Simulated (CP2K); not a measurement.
# C8H18 (2,2,4-trimethylpentane): a chain of runs

Wanted: a geometry optimisation (PM6), then molecular dynamics (PM6) of C8H18 (2,2,4-trimethylpentane). 

Program for the calculation: CP2K 2026.2.

3 further runs of the same task are left out: 2 that didn't finish, 1 set aside as unsound or not needed.

**What was measured.**

From Active Thermochemical Tables, for the gas at 298.15 K: heat of formation -53.5 kcal/mol.

How close the calculation comes is told below.

### 1 The system as given

C8H18: 26 atoms, total charge 0, spin state singlet. SMILES: `CC(C)CC(C)(C)C`. The shape is that of a PBE0-D4/def2-TZVP optimisation. This is one conformer, not always the lowest. The run starts from this shape.

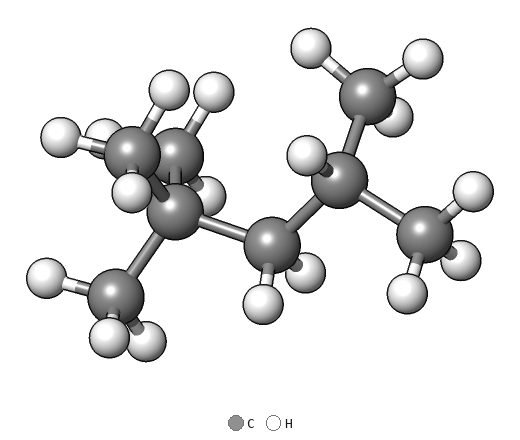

Viewed from a chosen angle; carbon grey, hydrogen white.

### 2 A geometry optimisation at PM6 (run 1)

molecule.inp

```
&GLOBAL
   PROJECT_NAME molecule
   RUN_TYPE GEO_OPT
   PRINT_LEVEL LOW
&END GLOBAL
&FORCE_EVAL
   METHOD QS
   &DFT
      CHARGE 0
      MULTIPLICITY 1
      &QS
         METHOD PM6
         EPS_DEFAULT 1.0E-10
         &SE
            &COULOMB
               CUTOFF [angstrom] 50
               RC_RANGE [angstrom] 0
            &END COULOMB
            &EXCHANGE
               CUTOFF [angstrom] 50
               RC_RANGE [angstrom] 0
            &END EXCHANGE
         &END SE
      &END QS
      &POISSON
         PERIODIC NONE
         POISSON_SOLVER ANALYTIC
      &END POISSON
      &SCF
         SCF_GUESS ATOMIC
         EPS_SCF 1.0E-06
         MAX_SCF 100
         ADDED_MOS 2
         &DIAGONALIZATION
            ALGORITHM STANDARD
         &END DIAGONALIZATION
         &MIXING
            METHOD DIRECT_P_MIXING
            ALPHA 0.4
         &END MIXING
      &END SCF
      ! extra output
      &PRINT
         &MOMENTS
            PERIODIC F
            REFERENCE COM
            MAX_MOMENT 1
         &END MOMENTS
         &MULLIKEN OFF
         &END MULLIKEN
         &HIRSHFELD OFF
         &END HIRSHFELD
      &END PRINT
   &END DFT
   ! atoms, cell and kinds
   &SUBSYS
      &CELL
         ABC [angstrom] 16.2 18.4 17.1
         PERIODIC NONE
      &END CELL
      &COORD
         UNIT bohr
         C     -0.4983208    -2.2737185    -3.4903242
         C      0.5663509    -2.6484512    -0.8435737
         C      0.0676522    -5.3471690     0.0311805
         C     -0.4607152    -0.8208970     1.1464968
         C      0.0238105     2.0403373     0.9025332
         C     -1.8041215     3.3038082    -0.9429733
         C     -0.4227317     3.2061093     3.5086545
         C      2.7423706     2.5730511     0.1037460
         H      0.1243440    -0.5066356    -4.3484488
         H     -2.5666260    -2.2720177    -3.4644349
         H      0.1099821    -3.8068533    -4.7348978
         H      2.6219950    -2.3995742    -0.9424064
         H      0.8772109    -5.6992250     1.8986078
         H     -1.9653152    -5.7137759     0.1502332
         H      0.8747542    -6.7211889    -1.2829351
         H     -2.5076666    -1.1187179     1.3228083
         H      0.3450640    -1.4188064     2.9604449
         H     -3.7639565     2.9462720    -0.3923071
         H     -1.5170721     5.3511375    -0.9437292
         H     -1.5635594     2.6433489    -2.8784308
         H     -2.3324890     2.7939601     4.1849875
         H     -0.2029566     5.2602416     3.4476163
         H      0.9150054     2.4619352     4.8968473
         H      3.1178591     4.6052626     0.1309580
         H      4.0880445     1.6678723     1.3861141
         H      3.1310872     1.8933166    -1.8065782
      &END COORD
      &TOPOLOGY
         &CENTER_COORDINATES
         &END CENTER_COORDINATES
      &END TOPOLOGY
   &END SUBSYS
&END FORCE_EVAL
&MOTION
   &GEO_OPT
      OPTIMIZER BFGS
      MAX_ITER 100
      MAX_FORCE 4.5E-04
      RMS_FORCE 3.0E-04
   &END GEO_OPT
   &PRINT
      &TRAJECTORY
         &EACH
            GEO_OPT 1
         &END EACH
      &END TRAJECTORY
      &FORCES ON
         &EACH
            GEO_OPT 1
         &END EACH
      &END FORCES
      &RESTART OFF
      &END RESTART
      &RESTART_HISTORY OFF
      &END RESTART_HISTORY
   &END PRINT
&END MOTION
```

The run is started by

```console
$ OMP_NUM_THREADS=1 cp2k.psmp -i molecule.inp > molecule.out 2>&1
```

The program printed:

```text
CP2K| version string:                                       CP2K version 2026.2
[...]
 GLOBAL| Method name                                                        CP2K
[...]
 GLOBAL| Run type                                                        GEO_OPT
[...]
                             - Atoms:                                         26
[...]
                             - Spherical basis functions:                     50
[...]
 Number of electrons:                                                         50
[...]
     1 P_Mix/Diag. 0.40E+00    0.0     0.84286357       -29.3776917389 -2.94E+01
[...]
  *** SCF run converged in    17 steps ***
[...]
 ENERGY| Total FORCE_EVAL ( QS ) energy [hartree]            -45.053945781976068
[...]
 OPT| Step number                                                              0
[...]
 OPT| Total energy [hartree]                                      -45.0539457820
[...]
 OPT| Step number                                                             96
[...]
 OPT| Total energy [hartree]                                      -45.0581038025
[...]
 OPT| Step number                                                             97
[...]
 OPT| Total energy [hartree]                                      -45.0581039872
[...]
 ***                    GEOMETRY OPTIMIZATION COMPLETED                      ***
[...]
     7 DIIS/Diag.  0.79E-07    0.0     0.00000014       -45.0581039872 -1.53E-11
  *** SCF run converged in     7 steps ***
  Core-core repulsion energy [eV]:                           5916.84686959069495
  Core Hamiltonian energy [eV]:                             -1938.20682065985739
  Two-electron integral energy [eV]:                       -10409.46682475278612
  Electronic energy [eV]:                                   -7142.94023303624999
  Total energy [eV]:                                        -1226.09336344555504
  Atomic reference energy [eV]:                              1224.01022833201000
  Heat of formation [kcal/mol]:                               -48.03824073227560
[...]
 SE_DIPOLE| Moment [Debye]          0.04203862       0.00660370      -0.04316984
 SE_DIPOLE| Derivative [a.u.]       0.00000000       0.00000000       0.00000000
 ENERGY| Total FORCE_EVAL ( QS ) energy [hartree]            -45.058103987245062
[...]
```

Run time: 3.9 s. Hardware: 1 thread of Arm Neoverse V1, shared host.

Steps, from the record of the run:

```
step  energy from the first frame kept (eV)  largest force (eV/Å)
   1                                 0.0000                0.5160
   5                                -0.0241                0.1199
   9                                -0.0344                0.0599
  13                                -0.0393                0.0807
  17                                -0.0436                0.0599
  21                                -0.0479                0.0635
  25                                -0.0506                0.0310
  29                                -0.0522                0.0816
  33                                -0.0557                0.0475
  37                                -0.0573                0.0448
  41                                -0.0589                0.0596
  45                                -0.0618                0.0496
  49                                -0.0654                0.0503
  53                                -0.0662                0.0360
  57                                -0.0672                0.0269
  61                                -0.0678                0.0126
  65                                -0.0679                0.0103
  69                                -0.0680                0.0057
  73                                -0.0682                0.0197
  77                                -0.0684                0.0113
  81                                -0.0689                0.0249
  85                                -0.0701                0.0401
  89                                -0.0710                0.0246
  93                                -0.0712                0.0078
  97                                -0.0712                0.0026
  98                                -0.0712                0.0026
```

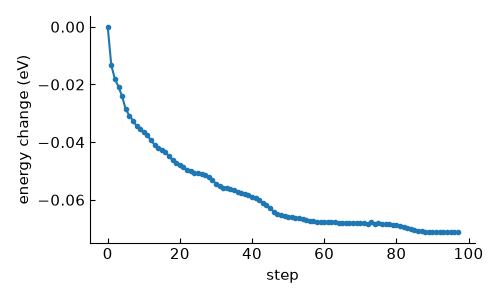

Energy along the run.

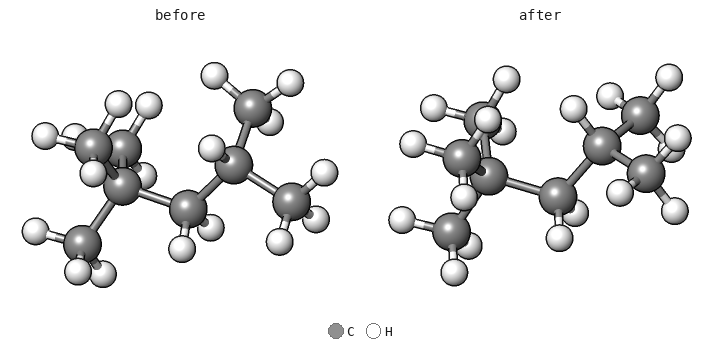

Before and after, at one scale.

After the run. Some bond lengths: C1–C2 1.536 Å, C2–C3 1.537 Å, C2–C4 1.545 Å, C4–C5 1.552 Å, C5–C6 1.540 Å, C5–C7 1.545 Å, C5–C8 1.541 Å, C1–H9 1.095 Å, C1–H10 1.095 Å, C1–H11 1.095 Å, C2–H12 1.120 Å, C3–H13 1.095 Å, C3–H14 1.095 Å, C3–H15 1.095 Å, C4–H16 1.105 Å, C4–H17 1.107 Å. Some angles: C1–C2–C3 109.9°, C1–C2–C4 111.4°, C3–C2–C4 110.7°, C2–C4–C5 114.9°, C4–C5–C6 111.0°, C4–C5–C7 108.2°, C4–C5–C8 110.3°, C6–C5–C7 108.8°, C6–C5–C8 109.6°, C7–C5–C8 108.9°.

### 3 Molecular dynamics at PM6 (NVE dynamics) (run 2)

molecule.xyz

```xyz
26

C      6.956478     8.145170     6.820999
C      8.079249     8.307564     7.855805
C      8.562048     6.926353     8.325552
C      7.619647     9.162622     9.057216
C      8.108223    10.635611     9.036854
C      7.588792    11.371948     7.788422
C      7.560351    11.342668    10.296438
C      9.648016    10.687520     9.064519
H      6.581776     9.116784     6.482608
H      6.105921     7.591163     7.231671
H      7.305545     7.599721     5.938523
H      8.942181     8.818617     7.356727
H      9.410282     7.013529     9.012164
H      7.770042     6.376378     8.844351
H      8.885789     6.310605     7.480151
H      6.516363     9.149024     9.125174
H      7.966979     8.696747     9.999237
H      6.497274    11.326955     7.724702
H      7.874528    12.428223     7.800696
H      7.991364    10.936062     6.868502
H      6.466483    11.340720    10.314272
H      7.885353    12.386836    10.337693
H      7.907259    10.857683    11.213616
H     10.014204    11.718170     9.055554
H     10.048394    10.201756     9.959248
H     10.077736    10.176438     8.195171
```

job.py

```python
import numpy as np
from ase.io import read
from ase.calculators.cp2k import CP2K
from ase import units
from ase.md.verlet import VelocityVerlet
from ase.md.velocitydistribution import MaxwellBoltzmannDistribution, Stationary, ZeroRotation

atoms = read("molecule.xyz")
atoms.set_cell([16.0, 18.1, 17.3])
atoms.center()
inp = """
&FORCE_EVAL
    METHOD QUICKSTEP
    &DFT
        # Quickstep
        &QS
            METHOD PM6
            EPS_DEFAULT 1.0E-10
            &SE
                &COULOMB
                    CUTOFF [angstrom] 50
                    RC_RANGE [angstrom] 0
                &END COULOMB
                &EXCHANGE
                    CUTOFF [angstrom] 50
                    RC_RANGE [angstrom] 0
                &END EXCHANGE
            &END SE
        &END QS
        # no periodic images
        &POISSON
            PERIODIC NONE
            POISSON_SOLVER ANALYTIC
        &END POISSON
        &SCF
            SCF_GUESS ATOMIC
            EPS_SCF 1.0E-06
            MAX_SCF 100
            ADDED_MOS 2
            &DIAGONALIZATION
                ALGORITHM STANDARD
            &END DIAGONALIZATION
            &MIXING
                METHOD DIRECT_P_MIXING
                ALPHA 0.4
            &END MIXING
        &END SCF
        &PRINT
            &MOMENTS
                PERIODIC F
                REFERENCE COM
                MAX_MOMENT 1
            &END MOMENTS
            &MULLIKEN OFF
            &END MULLIKEN
            &HIRSHFELD OFF
            &END HIRSHFELD
        &END PRINT
    &END DFT
    # structure
    &SUBSYS
    &END SUBSYS
&END FORCE_EVAL
"""
calc = CP2K(command="cp2k.psmp -s", label="gas", inp=inp, basis_set=None, basis_set_file=None, potential_file=None, pseudo_potential=None, xc=None, cutoff=None, max_scf=None, charge=None, uks=False,
            force_eval_method=None, print_level="LOW", poisson_solver=None, stress_tensor=False)
atoms.calc = calc
MaxwellBoltzmannDistribution(atoms, temperature_K=800, rng=np.random.default_rng(261))
Stationary(atoms)
ZeroRotation(atoms)
dyn = VelocityVerlet(atoms, timestep=0.25 * units.fs, trajectory="md.traj")
def report():
    print(f"{dyn.nsteps:4d} {atoms.get_potential_energy():16.6f} {atoms.get_kinetic_energy():10.6f} {atoms.get_temperature():8.1f}")
dyn.attach(report)
print("step   Epot/eV   Ekin/eV   T/K")
dyn.run(30)
```

The run is started by

```console
$ OMP_NUM_THREADS=1 python job.py
```

The program printed:

```text
job.py:68: DeprecationWarning: Use thermalize_momenta
  MaxwellBoltzmannDistribution(atoms, temperature_K=800, rng=np.random.default_rng(261))
step   Epot/eV   Ekin/eV   T/K
   0     -1226.093363   2.399972    714.1
   1     -1226.082175   2.388818    710.8
   2     -1226.049061   2.355802    701.0
   3     -1225.995580   2.302478    685.1
   4     -1225.924213   2.231315    663.9
   5     -1225.838198   2.145539    638.4
   6     -1225.741326   2.048926    609.7
   7     -1225.637706   1.945569    578.9
   8     -1225.531514   1.839627    547.4
   9     -1225.426743   1.735082    516.3
  10     -1225.326984   1.635510    486.6
  11     -1225.235226   1.543893    459.4
  12     -1225.153715   1.462469    435.2
  13     -1225.083858   1.392645    414.4
  14     -1225.026194   1.334961    397.2
  15     -1224.980417   1.289116    383.6
  16     -1224.945451   1.254041    373.1
  17     -1224.919573   1.228024    365.4
  18     -1224.900568   1.208859    359.7
  19     -1224.885903   1.194027    355.3
  20     -1224.872919   1.180881    351.4
  21     -1224.859019   1.166833    347.2
  22     -1224.841843   1.149533    342.0
  23     -1224.819428   1.127028    335.3
  24     -1224.790352   1.097902    326.7
  25     -1224.753833   1.061377    315.8
  26     -1224.709801   1.017387    302.7
  27     -1224.658938   0.966610    287.6
  28     -1224.602656   0.910458    270.9
  29     -1224.543050   0.851017    253.2
  30     -1224.482788   0.790948    235.3
```

gas.out, shortened:

```text
CP2K| version string:                                       CP2K version 2026.2
[...]
 GLOBAL| Method name                                                        CP2K
[...]
 GLOBAL| Run type                                                   ENERGY_FORCE
[...]
  *** SCF run converged in    10 steps ***
  Core-core repulsion energy [eV]:                           5914.79061999052919
  Core Hamiltonian energy [eV]:                             -1936.74147210135789
  Two-electron integral energy [eV]:                       -10406.95178199426664
  Electronic energy [eV]:                                   -7140.21736309849166
  Total energy [eV]:                                        -1225.42674310796178
  Atomic reference energy [eV]:                              1224.01022833201000
  Heat of formation [kcal/mol]:                               -32.66560933351868
[...]
 SE_DIPOLE| Moment [Debye]         -0.14136234       0.00551334      -0.07588179
 SE_DIPOLE| Derivative [a.u.]       0.00000000       0.00000000       0.00000000
 ENERGY| Total FORCE_EVAL ( QS ) energy [hartree]            -45.033606139539074
[...]
 Number of electrons:                                                         50
[...]
     1 P_Mix/Diag. 0.40E+00    0.0     0.00041912       -45.0299353441 -4.50E+01
[...]
     3 DIIS/Diag.  0.28E-0
```

Wall time 2 s (1 thread of Arm Neoverse V1, shared host).

Step by step:

```
step  potential energy change (eV)  largest force (eV/Å)  temperature (K)
   0                        0.0000                0.0025              714
   2                        0.0443                0.6752              701
   4                        0.1691                1.3106              664
   6                        0.3520                1.8731              610
   8                        0.5618                2.3367              547
  10                        0.7664                2.6826              487
  12                        0.9396                2.9007              435
  14                        1.0672                2.9901              397
  16                        1.1479                2.9586              373
  18                        1.1928                3.0873              360
  20                        1.2204                3.3232              351
  22                        1.2515                3.5630              342
  24                        1.3030                3.7907              327
  26                        1.3836                3.9863              303
  28                        1.4907                4.1305              271
  30                        1.6106                4.2085              235
```

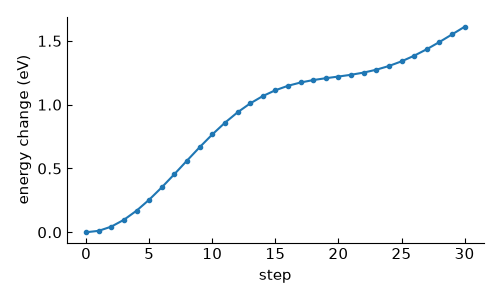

Energy along the run.

### 4 Summary of results

| quantity | value |
| --- | --- |
| run 1, PM6: total energy at the end | -45.05810 Eh |
| run 1, PM6: dipole moment | 0.06 D |
| run 1, PM6: heat of formation | -48.0 kcal/mol |
| run 2, PM6: potential energy of the last frame | -44.99892 Eh |

In words: The optimisation (run 1, PM6) took 97 steps. At PM6: The measured heat of formation at 298 K is -53.5 kcal/mol (Active Thermochemical Tables); the method is off by +5.4 kcal/mol. The run spans only 8 fs, so it is not equilibrated: the temperature averages 325 K over its second half, against 714 K at the start, as kinetic energy flows into the vibrations of a start near a minimum.
